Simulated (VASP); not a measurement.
# Atoms in SrZrO₃

SrZrO₃ in the cubic space group Pm3̄m; a = 4.150 Å. This is the relaxed structure, by r²SCAN in VASP.

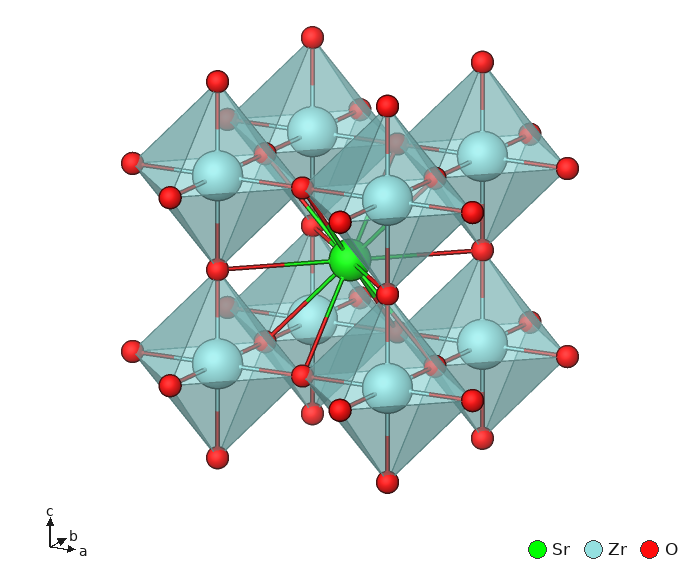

The Zr atoms sit inside the shaded polyhedra. Thin lines mark the conventional cell. Atoms beyond the cell are drawn where they complete the neighbours of those inside.

Around each Sr lie twelve O, at the corners of a regular cuboctahedron, 2.93 Å away. Around each Zr lie six O, at the corners of a regular octahedron, 2.07 Å away. The SrO₁₂ cuboctahedra share faces and corners with one another. The ZrO₆ octahedra share corners with one another. Each O is bound to four Sr and two Zr. Taken together, the bonds run through the whole crystal in three dimensions.

With 1 formula unit in a cell of 71.5 Å³ the density is 5.27 g/cm³.

Measured cost: 1.9 min on 8 MPI ranks of AMD EPYC 7R43 (Zen 3), shared host (VASP, cell relaxation, r2SCAN, SrZrO3, 5 atoms, k-mesh 6×6×6, cutoff 560 eV).
